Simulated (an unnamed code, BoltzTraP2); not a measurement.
# Carriers in GaP

Aim: where do the bands of GaP have their extrema, how heavy are electrons and holes, and what Seebeck coefficient follows?

Calculated with the unnamed code; DFT LDA, scalar-relativistic, plane waves, PAW.

### 1. Starting point

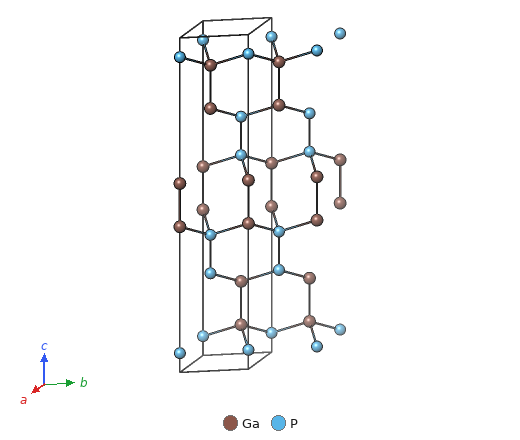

Start, viewed slightly off an axis; gallium brown, phosphorus blue. 1×2×1 cells are drawn. This picture shows the conventional cell, with its axes. Bonds to atoms that aren't drawn are left out. Some periodic images of atoms are drawn too.

Coordinates:

```cif
data_structure
_symmetry_space_group_name_H-M 'P 1'
_symmetry_Int_Tables_number 1
_cell_length_a 6.8110
_cell_length_b 6.8110
_cell_length_c 6.8110
_cell_angle_alpha 33.151
_cell_angle_beta 33.151
_cell_angle_gamma 33.151
_cell_volume 84.10
loop_
_atom_site_label
_atom_site_type_symbol
_atom_site_fract_x
_atom_site_fract_y
_atom_site_fract_z
_atom_site_occupancy
Ga1 Ga 0.43537 0.43537 0.43537 1
Ga2 Ga 0.56463 0.56463 0.56463 1
P3 P 0.05739 0.05739 0.05739 1
P4 P 0.94261 0.94261 0.94261 1
```

### 2. A first look on a coarse mesh

A cheap first run: it tells metal from semiconductor and sets the mesh and the occupations of what follows.

input.yaml

```yaml
crystal:
  lattice:
    - [1.943015, 1.1218, 6.43081]
    - [-1.943015, 1.1218, 6.43081]
    - [0.0, -2.243601, 6.43081]
  atoms:
    - { symbol: Ga, position: [0.435372, 0.435372, 0.435372] }
    - { symbol: Ga, position: [0.564628, 0.564628, 0.564628] }
    - { symbol: P, position: [0.057389, 0.057389, 0.057389] }
    - { symbol: P, position: [0.942611, 0.942611, 0.942611] }
kpoints:
  mp_grid: { grid: [6, 6, 6] }
hamiltonian:
  xc: lda
scf:
  occupations: { method: gaussian, width: 0.1 }
output:
  forces: true
  stress: true
  eigenvalues: true
```

Run with:

```bash
> dft run input.yaml --threads 2 --pin off --max-ram 5120MiB --backend cpu --events-out ev --progress --plain --runs-dir out
```

Numbers of over 12 decimals in the logs are rounded to 6 here.

The program printed:

```text
basis.fft_grid_basis auto: the FFT boxes are laid along the combinations [[1, 0, -1], [0, 1, -1], [0, 0, 1]] of the cell's own vectors, 3.886, 3.886 and 6.811 Å long. The dense box has 27×27×48 points. Along the cell's own vectors, as sized, it would have 48×48×48, 3.16 times as many. Of the 12 symmetry operations that the crystal satisfies within crystal.symmetry.tolerance (time reversal apart; of a slab, those that [...]
Engine: dft, x86_64-unknown-linux-gnu
Pseudopotentials: kind: paw
Pseudopotential: Ga, paw, valence charge 13, recommended cutoff 420 eV (normal), Ga.paw
Pseudopotential: P, paw, valence charge 5, recommended cutoff 420 eV (normal), P.paw
Functional definition: SPW92
  exchange = slater_x
  correlation = pw_c
Crystal: 4 atoms, lattice volume = 84.102 Å³
Basis set: ecut = 420 eV, 1677 PW (Γ), FFT grids on a1−a3, a2−a3, a3
Bands: 22, of which v1, the nominal top of the filled ones, is band 18 counted from 1 (17 counted from 0)
Symmetry: 12 space group operations
Space group: R-3m (ITA 166), of the structure as read, at distance tolerance 4.4e-5 Å
k-points: 32 of 216
Non-local potential: Ga, projectors of the file, l = 0: 2, l = 1: 2, l = 2: 3, l = 3: 1
Non-local potential: P, projectors of the file, l = 0: 2, l = 1: 2, l = 2: 2
PAW form: soft (Blöchl's): semilocal exchange-correlation on the pseudo side does not see the compensation charge
PAW frozen core: Ga, regenerated for the run's functional, and the local potential with it (the file was generated under x = pbe(κ = 0.804, μ = 0.219515), c = pbe(β = 0.066725))
PAW frozen core: P, regenerated for the run's functional, and the local potential with it (the file was generated under x = pbe(κ = 0.804, μ = 0.219515), c = pbe(β = 0.066725))
PAW one-centre angular grid: Ga, 590 points (default); XC on 64 Gauss nodes
PAW one-centre angular grid: P, 110 points (default); XC on 64 Gauss nodes
Initial density: superposition of atomic densities (neutral atoms: chi_scale 0, normalization atom), corrected by the library's trained network
Initial wavefunctions: pseudopotential atomic-orbital guess
Functional: x = slater, c = lda
SCF iter   1: F=—  HF=-8866.947310 eV  |F-HF|=—  |Δ(HF+E_count)|=         —  Δρ=6.44e-3  dr2=7.02e-2  ethr=1.77e-3  ⟨swp⟩=6.3  Hψ=3573  notcnv=0
preconditioner: auto → Resta (q_TF=auto, 2.369 Å⁻¹)  ε∞=4.2  [insulator: Δε(μ)=0.640 eV  Ē_g=13.620 eV  σ=0.100 eV  W_gap=1.00  n_scr=22 (ndim 8)  ℏωp=24.3 eV  f_vac=0.016  D(μ)=0.00/eV (n_scr^D=0)  ε∞_Penn≈4.2]
SCF iter   2: F=—  HF=-8866.928679 eV  |F-HF|=—  |Δ(HF+E_count)|=   1.86e-2  Δρ=3.10e-3  dr2=7.19e-3  ethr=1.95e-4  ⟨swp⟩=2.0  Hψ=1102  notcnv=0
SCF iter   3: F=—  HF=-8866.926933 eV  |F-HF|=—  |Δ(HF+E_count)|=   1.75e-3  Δρ=9.27e-4  dr2=7.30e-4  ethr=2.00e-5  ⟨swp⟩=2.0  Hψ=1280  notcnv=0
SCF iter   4: F=—  HF=-8866.926709 eV  |F-HF|=—  |Δ(HF+E_count)|=   2.25e-4  Δρ=4.60e-4  dr2=1.30e-4  ethr=2.03e-6  ⟨swp⟩=2.0  Hψ=1286  notcnv=0
SCF iter   5: F=—  HF=-8866.926678 eV  |F-HF|=—  |Δ(HF+E_count)|=   3.07e-5  Δρ=9.41e-5  dr2=1.05e-5  ethr=3.60e-7  ⟨swp⟩=2.0  Hψ=1207  notcnv=0
SCF iter   6: F=—  HF=-8866.926679 eV  |F-HF|=—  |Δ(HF+E_count)|=   1.61e-6  Δρ=2.63e-5  dr2=3.65e-7  ethr=2.91e-8  ⟨swp⟩=2.9  Hψ=1387  notcnv=0
SCF iter   7: F=-8866.926679 eV  HF=-8866.926679 eV  |F-HF|=1.34e-9  |Δ(HF+E_count)|=   2.02e-8  Δρ=4.26e-6  dr2=1.17e-8  ethr=2.78e-10  ⟨swp⟩=7.7  Hψ=3526  notcnv=0
SCF 1 converged in 7 iterations: F = -8866.926679 eV  dr2 = 1.17e-8
  greatest PAW one-centre occupation: 0.994 electrons in one spin orbital (limit 2), on the Ga atom at site 1 (counted from 0), in its partial waves of l = 2
SCF converged after 7 iterations
Free energy (F): -8866.926679 eV
Harris-Foulkes:  -8866.926679 eV  (|F-HF|=1.34e-9)
Internal energy: -8866.926679 eV  (E = F + TS)
E sigma→0 (E₀):  -8866.926679 eV
Fermi energy:    7.065991 eV
--- Per-component energies (eV) ---
  E_band       = -139.087000
  E_kinetic    = 371.992186
  E_local      = -4528.843260  (includes V_loc(G=0)·N_el)
  E_nonlocal   = 921.892879
  E_hartree    = 2088.040150
  E_xc         = -259.572174
  E_vxc        = -238.401535  (∫ρ·V_xc dr)
  E_paw        = -4904.151429  (= ΣΔE_a)
  E_vpaw       = -841.805270  (= ΣTr[D̂ρ^β])
  E_aug_tail   = -0.000227  (compensation charges beyond the density's cutoff)
  E_ewald      = -2559.976468
  E_core_change = 3.691663  (= ΣΔE_core)
  E_smearing   = -0.000000  (= −TS)
  E_closure    = -0.000000  (closes the sum)
  Σ components = -8866.926679   (vs F -8866.926679, Δ=0.00e0)
--- Forces (eV/Å), atoms counted from 1 ---
  atom   1  Ga     0.00000000    -0.00000000     0.04508591
  atom   2  Ga    -0.00000000     0.00000000    -0.04508591
  atom   3  P     -0.00000000    -0.00000000     0.12966414
  atom   4  P     -0.00000000     0.00000000    -0.12966414
  max |Σ_I F_I| component: 1.85e-17 eV/Å
--- Stress (GPa, compression-positive) ---
       -4.816769       0.000000       0.000000
        0.000000      -4.816769      -0.000000
        0.000000      -0.000000      -4.682340
  P = ⅓ Tr σ = -4.7720 GPa (-47.720 kbar)
--- Band table (eV; the first three rows and the last of 32) ---
  k-point 0: bands = [... 14 lower, 4.9268, 6.4268, 6.7153, 6.7153, 7.6755, 8.0125, 9.3948, 10.2932]
  k-point 1: bands = [... 14 lower, 4.6040, 4.6292, 5.9383, 6.1083, 8.8122, 9.0722, 9.3750, 10.9911]
  k-point 2: bands = [... 14 lower, 2.2912, 4.0944, 4.7867, 5.2853, 8.4570, 9.2747, 9.8915, 11.4035]
  k-point 31: bands = [... 14 lower, 5.0190, 5.0190, 6.4575, 6.4575, 7.6775, 8.9401, 10.4883, 10.4883]
```

It took 0.92 s on 2 threads of Intel Xeon 6975P-C (Granite Rapids), shared host; peak memory 0.38 GiB; 1.7 s of CPU time.

Reading the cycles: dr2 is the Hartree energy of the density residual (eV), the measure of convergence; HF is the Harris–Foulkes estimate of the energy, which meets the free energy F at convergence.

Numbers from this step:

| Property | Result |
| --- | --- |
| free energy | -8866.9267 eV |
| pressure | -4.772 GPa |
| energy per atom | -2216.7317 eV |
| volume per atom | 21.03 Å³ |
| VBM k | 0, 0, 0 |
| CBM k | 0, -0.5, -0.5 |
| gap on the ground-state mesh | 0.7068 eV |
| direct gap on the ground-state mesh | 0.9602 eV |

Force by atom:

```tsv
atom	x (eV/Å)	y (eV/Å)	z (eV/Å)	size
Ga1	0.000	0.000	0.045	0.045
Ga2	0.000	0.000	-0.045	0.045
P3	0.000	0.000	0.130	0.130
P4	0.000	0.000	-0.130	0.130
```

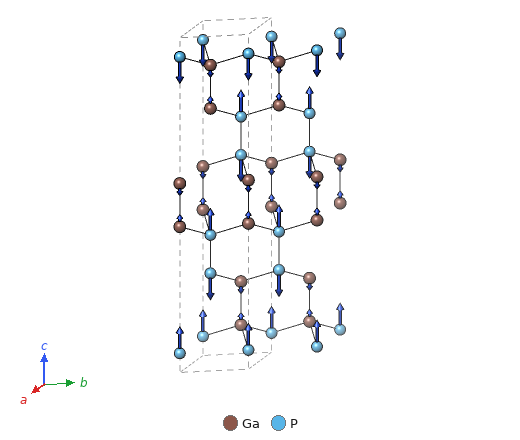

Force as arrows, the longest 0.130 eV/Å. Bonds to atoms that aren't drawn are left out. 1×2×1 conventional cells are drawn. Some periodic images of atoms are drawn too.

The cell starts stretched (-4.8 GPa), and the mesh shows a gap of 0.71 eV.

### 3. Relaxing the structure

Gaps and masses hang on the geometry, which is therefore relaxed at this level first.

input.yaml, the sections that differ from step 2:

```yaml
kpoints:
  mp_grid: { grid: [9, 9, 9] }
scf:
  occupations: { method: gaussian, width: 0.02 }
output:
  forces: true
  stress: true
  eigenvalues: true
  write_density: true
  write_potential: true
  elf: true
  volumetric_format: npy
relax:
  adjacent_minimum: "off"
  f_tol: 0.005
  max_steps: 80
  cell: { stress_tol: 0.05 }
# crystal, hamiltonian: as in step 2
```

The program printed:

```text
[...]
Crystal: 4 atoms, lattice volume = 84.102 Å³
Basis set: ecut = 420 eV, 1677 PW (Γ), FFT grids on a1−a2, a2, −a2+a3
Bands: 22, of which v1, the nominal top of the filled ones, is band 18 counted from 1 (17 counted from 0)
Symmetry: 12 space group operations
[...]
k-points: 85 of 729
[...]
SCF iter   1: F=—  HF=-8866.965273 eV  |F-HF|=—  |Δ(HF+E_count)|=         —  Δρ=6.69e-3  dr2=7.49e-2  ethr=1.77e-3  ⟨swp⟩=7.0  Hψ=9905  notcnv=0
[...]
SCF iter   7: F=-8866.943491 eV  HF=-8866.943491 eV  |F-HF|=1.30e-9  |Δ(HF+E_count)|=   3.46e-8  Δρ=4.32e-6  dr2=1.19e-8  ethr=2.78e-10  ⟨swp⟩=11.4  Hψ=14448  notcnv=0
SCF 1 converged in 7 iterations: F = -8866.943491 eV  dr2 = 1.19e-8
[...]
relax step   1: F+E_penalty+E_count = -8866.94349097 eV  Δ(F+E_penalty+E_count) = +0.000e0 eV  max|allowed force component| = 1.244e-1 eV/Å  Δτ_max = 0.0000 Å  P = -4.777 GPa  Ω = 84.102 Å³  (7 SCF iters, dr2 threshold 1.00e-7 eV, accepted)
Crystal: 4 atoms, lattice volume = 80.005 Å³
Basis set: ecut = 420 eV, 1545 PW (Γ), FFT grids on a1−a2, a2, −a2+a3
[...]
iter 1 solved again at ethr=2.99e-5 eV; its pass at ethr=3.10e-3 eV (dr2=1.07e-2 eV) is discarded
[...]
SCF iter   6: F=-8867.027658 eV  HF=-8867.027658 eV  |F-HF|=7.78e-8  |Δ(HF+E_count)|=   5.94e-7  Δρ=1.61e-5  dr2=1.49e-7  ethr=1.11e-9  ⟨swp⟩=13.0  Hψ=17887  notcnv=0
SCF 2 converged in 6 iterations: F = -8867.027658 eV  dr2 = 1.49e-7
relax step   2: F+E_penalty+E_count = -8867.02765841 eV  Δ(F+E_penalty+E_count) = -8.417e-2 eV  max|allowed force component| = 1.028e-1 eV/Å  Δτ_max = 0.0154 Å  P = -1.465 GPa  Ω = 80.005 Å³  energy of the carried Pulay correction = +9.722e-4 eV  (6 SCF iters, dr2 threshold 4.00e-7 eV, accepted)
Crystal: 4 atoms, lattice volume = 78.354 Å³
Basis set: ecut = 420 eV, 1527 PW (Γ), FFT grids on a1−a2, a2, −a2+a3
[...]
SCF iter   5: F=-8867.034993 eV  HF=-8867.034993 eV  |F-HF|=1.30e-9  |Δ(HF+E_count)|=   2.59e-6  Δρ=1.80e-5  dr2=2.82e-7  ethr=1.11e-9  ⟨swp⟩=12.2  Hψ=18246  notcnv=0
SCF 3 converged in 5 iterations: F = -8867.034993 eV  dr2 = 2.82e-7
relax step   3: F+E_penalty+E_count = -8867.03499273 eV  Δ(F+E_penalty+E_count) = -7.334e-3 eV  max|allowed force component| = 2.992e-2 eV/Å  Δτ_max = 0.0061 Å  P = +0.246 GPa  Ω = 78.354 Å³  energy of the carried Pulay correction = +1.378e-3 eV  (5 SCF iters, dr2 threshold 4.00e-7 eV, accepted)
[...]
relax step   4: F+E_penalty+E_count = -8867.03527450 eV  Δ(F+E_penalty+E_count) = -2.818e-4 eV  max|allowed force component| = 3.902e-3 eV/Å  Δτ_max = 0.0024 Å  P = +0.008 GPa  Ω = 78.561 Å³  energy of the carried Pulay correction = +1.327e-3 eV  (3 SCF iters, dr2 threshold 4.00e-7 eV, accepted)
[...]
relax step   5: F+E_penalty+E_count = -8867.03412398 eV  Δ(F+E_penalty+E_count) = +1.151e-3 eV  max|allowed force component| = 3.676e-3 eV/Å  Δτ_max = 0.0000 Å  P = -0.001 GPa  Ω = 78.561 Å³  stress off target by 5.50e-2 GPa  SCF on the basis re-selected at this cell (its energy is not comparable with the rows above)  (7 SCF iters)
[...]
relax step   6: F+E_penalty+E_count = -8867.03413189 eV  Δ(F+E_penalty+E_count) = -7.911e-6 eV  max|allowed force component| = 3.242e-4 eV/Å  Δτ_max = 0.0004 Å  P = -0.003 GPa  Ω = 78.565 Å³  energy of the carried Pulay correction = -1.672e-6 eV  (3 SCF iters, dr2 threshold 7.56e-9 eV, accepted)
[...]
SCF iter   1: F=—  HF=-8867.034135 eV  |F-HF|=—  |Δ(HF+E_count)|=         —  Δρ=2.94e-6  dr2=6.43e-9  ethr=5.46e-7  ⟨swp⟩=3.9  Hψ=15166  notcnv=0
eigensolver tolerance schedule: the retry pair's looser diagonalisation over-reported the residual by 30563.93 of it (diagonalisation noise at an unbounded share of the residual, at the tolerance the schedule requests for it); recorded, not acted on — ethr = c·dr2/N_el stays at c = 1.0e-1
[...]
SCF iter   2: F=—  HF=-8867.034134 eV  |F-HF|=—  |Δ(HF+E_count)|=   4.47e-7  Δρ=1.45e-6  dr2=1.97e-9  ethr=1.79e-11  ⟨swp⟩=4.2  Hψ=5084  notcnv=0
[...]
SCF iter   4: F=-8867.034134 eV  HF=-8867.034134 eV  |F-HF|=1.82e-11  |Δ(HF+E_count)|=  1.02e-10  Δρ=1.91e-7  dr2=1.91e-11  ethr=1.00e-12  ⟨swp⟩=7.1  Hψ=11973  notcnv=0
SCF 7 converged in 4 iterations: F = -8867.034134 eV  dr2 = 1.91e-11
relax step   7: F+E_penalty+E_count = -8867.03413435 eV  Δ(F+E_penalty+E_count) = -2.456e-6 eV  max|allowed force component| = 3.189e-4 eV/Å  Δτ_max = 0.0000 Å  P = -0.003 GPa  Ω = 78.565 Å³  stress off target by 4.66e-3 GPa  SCF on the basis re-selected at this cell (its energy is not comparable with the rows above)  (4 SCF iters)
basis re-selected at this cell: Δ(F+E_penalty+E_count) = -2.456e-6 eV, ΔP = -0.000 GPa vs the last step (what re-selecting the basis moved, of the pressure what is left beyond the Pulay correction that the steps carried, after the strain that the cell walked since its last selection, with what the two solves' SCF thresholds leave and, on support functions, any second-order correction that the steps lacked; it is no m [...]
SCF converged after 4 iterations
Free energy (F): -8867.034134 eV
[...]
Internal energy: -8867.034134 eV  (E = F + TS)
E sigma→0 (E₀):  -8867.034134 eV
Fermi energy:    7.918750 eV
[...]
--- Forces (eV/Å), atoms counted from 1 ---
  atom   1  Ga    -0.00000000     0.00000000    -0.00012631
  atom   2  Ga    -0.00000000    -0.00000000     0.00012631
  atom   3  P     -0.00000000    -0.00000000     0.00031890
  atom   4  P      0.00000000     0.00000000    -0.00031890
  max |Σ_I F_I| component: 1.88e-18 eV/Å
--- Stress (GPa, compression-positive) ---
       -0.004658       0.000000       0.000000
        0.000000      -0.004658      -0.000000
        0.000000      -0.000000       0.001389
  P = ⅓ Tr σ = -0.0026 GPa (-0.026 kbar)
--- Band table (eV; the first three rows and the last of 85) ---
  k-point 0: bands = [... 14 lower, 5.7096, 7.3037, 7.5477, 7.5477, 8.6944, 9.3835, 10.2605, 11.1552]
  k-point 1: bands = [... 14 lower, 5.5337, 6.3596, 7.0633, 7.1963, 9.4875, 9.7962, 10.4841, 11.4535]
  k-point 2: bands = [... 14 lower, 4.5760, 5.1539, 6.4052, 6.5338, 9.7562, 10.0695, 10.4627, 12.4424]
  k-point 84: bands = [... 14 lower, 4.9241, 5.5792, 6.4689, 7.0734, 9.5132, 10.3803, 11.3431, 11.6224]
--- Relaxed structure (5 steps of the walk, 5 accepted, 2 SCFs on fresh bases) ---
  F+E_penalty+E_count = -8867.03413435 eV   max|allowed force component| = 3.189e-4 eV/Å   (the final SCF, on the basis selected at the relaxed cell)
  cell:  # Å, volume = 78.5647 Å³
    - [1.897697, 1.095636, 6.297717]
    - [-1.897697, 1.095636, 6.297717]
    - [0, -2.191272, 6.297716]
  atoms:
    - { symbol: Ga, position: [0.435957, 0.435957, 0.435957] }
    - { symbol: Ga, position: [0.564043, 0.564043, 0.564043] }
    - { symbol: P, position: [0.058052, 0.058052, 0.058052] }
    - { symbol: P, position: [0.941948, 0.941948, 0.941948] }
```

Elapsed: 16 s, on 2 threads; peak memory 0.48 GiB; 32 s of CPU time.

The steps of the relaxation:

```tsv
step	energy less that of the first step (eV)	largest force component (eV/Å)	pressure (GPa)	volume (Å³)
1	0.0000	0.1244	-4.78	84.10
2	-0.0842	0.1028	-1.46	80.01
3	-0.0915	0.0299	0.25	78.35
4	-0.0918	0.0039	0.01	78.56
5*	-0.0906	0.0037	0.00	78.56
6	-0.0906	0.0003	0.00	78.56
7*	-0.0906	0.0003	0.00	78.56
```

Relaxation steps marked * repeat the geometry before them on a plane-wave basis chosen anew for their cell, so energy and pressure can jump there.

Forces are held to the 12 operations that the run works with; a distortion that breaks them can't arise in this run.

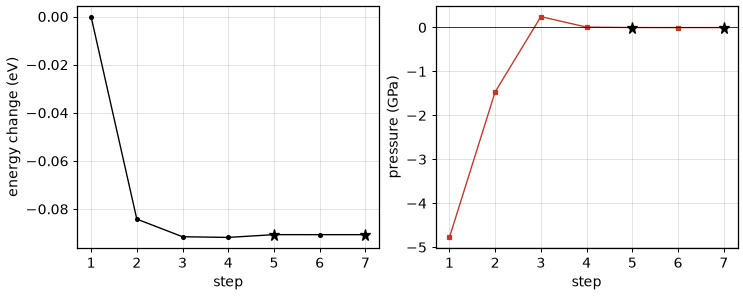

Energy and pressure along the relaxation. Stars mark steps on a basis chosen anew.

```tsv
conventional cell, symmetrised	before	after	change
a (Å)	3.886	3.795	-2.3 %
b (Å)	3.886	3.795	-2.3 %
c (Å)	19.292	18.893	-2.1 %
volume (Å³/atom)	21.03	19.64	-6.6 %
```

The atoms that moved most (Å, as changes of fractional coordinates times the final cell):

```tsv
atom	dx	dy	dz	length
P3	0.000	0.000	0.013	0.013
P4	0.000	0.000	-0.013	0.013
Ga2	0.000	0.000	-0.011	0.011
Ga1	0.000	0.000	0.011	0.011
```

Final coordinates:

```xyz
4
Lattice="1.8977 1.0956 6.2977 -1.8977 1.0956 6.2977 0.0000 -2.1913 6.2977" Properties=species:S:1:pos:R:3 pbc="T T T"
Ga    0.0000    0.0000    8.2366
Ga    0.0000    0.0000   10.6566
P     0.0000    0.0000    1.0968
P     0.0000    0.0000   17.7964
```

This step gave:

```
free energy                         : -8867.0341 eV
pressure                            : -0.002642 GPa
energy per atom                     : -2216.7585 eV
volume per atom                     : 19.64 Å³
CBM k                               : 0.1111, -0.4444, -0.4444
gap on the ground-state mesh        : 0.7427 eV
direct gap on the ground-state mesh : 1.147 eV
```

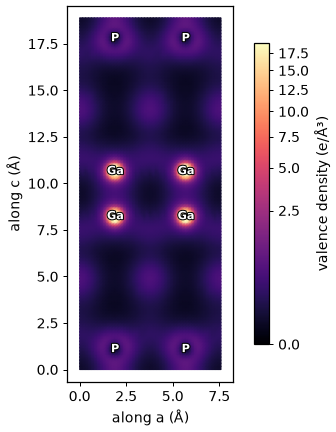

Valence density in the ac plane of the conventional cell at fractional y = 0.000, with atoms of Ga and P within 0.2 Å of it. It is the smooth field of the valence electrons, not physical close to the nuclei. The map starts off the cell's origin, so that atoms lie inside it. The colour scale is stretched toward low values.

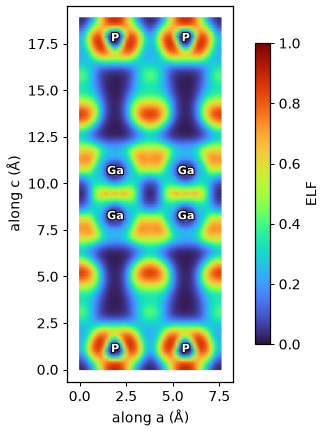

ELF in the ac plane of the conventional cell at fractional y = 0.000, with atoms of Ga and P within 0.2 Å of it. It is the smooth field of the valence electrons, not physical close to the nuclei. The map starts off the cell's origin, so that atoms lie inside it.

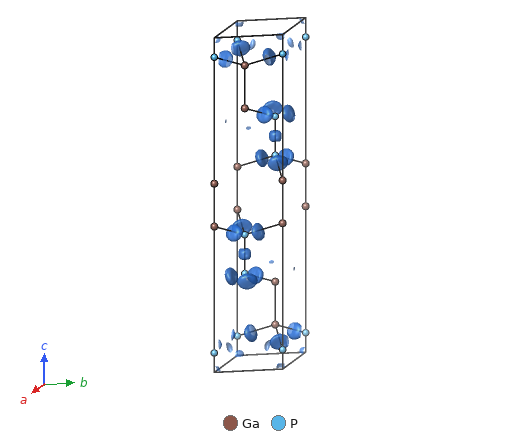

Surface of ELF = 0.83. Bonds to atoms that aren't drawn are left out.

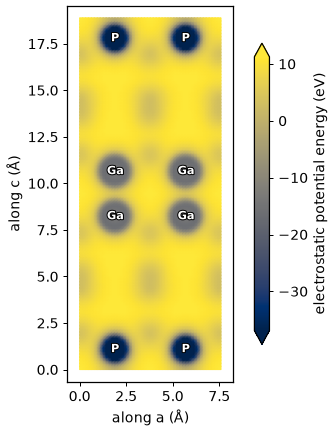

Electrostatic potential energy in the ac plane of the conventional cell at fractional y = 0.000, with atoms of Ga and P within 0.2 Å of it. With pseudopotentials it is smooth inside the atoms' cores, unlike the true potential. The map starts off the cell's origin, so that atoms lie inside it.

### 4. Tight relaxation

The runs that follow take small differences, which need a base closer to rest than an ordinary relaxation gives.

input.yaml

```yaml
crystal:
  lattice:
    - [1.8976971124, 1.0956357755, 6.2977165422]
    - [-1.8976971124, 1.0956357755, 6.2977165422]
    - [0.0, -2.1912720406, 6.297716457]
  atoms:
    - { symbol: Ga, position: [0.4359566878, 0.4359566878, 0.4359566878] }
    - { symbol: Ga, position: [0.5640433122, 0.5640433122, 0.5640433122] }
    - { symbol: P, position: [0.0580516794, 0.0580516794, 0.0580516794] }
    - { symbol: P, position: [0.9419483206, 0.9419483206, 0.9419483206] }
kpoints:
  mp_grid: { grid: [9, 9, 9] }
hamiltonian:
  xc: lda
scf:
  occupations: { method: fixed }
output:
  forces: true
  stress: true
  eigenvalues: true
relax:
  adjacent_minimum: "off"
  f_tol: 0.001
  max_steps: 60
  cell: { stress_tol: 0.01 }
```

The program printed:

```text
[...]
Crystal: 4 atoms, lattice volume = 78.565 Å³
Basis set: ecut = 420 eV, 1533 PW (Γ), FFT grids on a1−a3, a2−a3, a3
Bands: 22, of which v1, the nominal top of the filled ones, is band 18 counted from 1 (17 counted from 0)
Symmetry: 12 space group operations
[...]
k-points: 85 of 729
[...]
cell:  # Å, volume = 78.5647 Å³
    - [1.897697, 1.095636, 6.297717]
    - [-1.897697, 1.095636, 6.297717]
    - [0.0, -2.191272, 6.297716]
  atoms:
    - { symbol: Ga, position: [0.4359566878, 0.4359566878, 0.4359566878] }
    - { symbol: Ga, position: [0.5640433122, 0.5640433122, 0.5640433122] }
    - { symbol: P, position: [0.0580516794, 0.0580516794, 0.0580516794] }
    - { symbol: P, position: [0.941948, 0.941948, 0.941948] }
[key lines of the parts left out:]
SCF converged after 6 iterations
Free energy (F): -8867.034134 eV
Fermi energy:    7.547683 eV
P = ⅓ Tr σ = -0.0026 GPa (-0.026 kbar)
```

The job ended after 4.6 s (2 threads; peak memory 0.45 GiB; 9 s of CPU time).

Little changed from the start: no atom moved by 0.005 Å and no cell edge by 0.1 %.

(Continued in part 2 of 3.)

[Launcher and loader lines and one remark on files are left out of these logs.]

[Logs are printed without paths, hosts, clocks, repeated set-up lines and the standing remarks that a program may print on its own settings, such as how far it seeks lower states.]

[Hosts, paths, dates, database ids (printed as entryN), source tags and the programs' standing remarks are cut or masked in the printed files.]
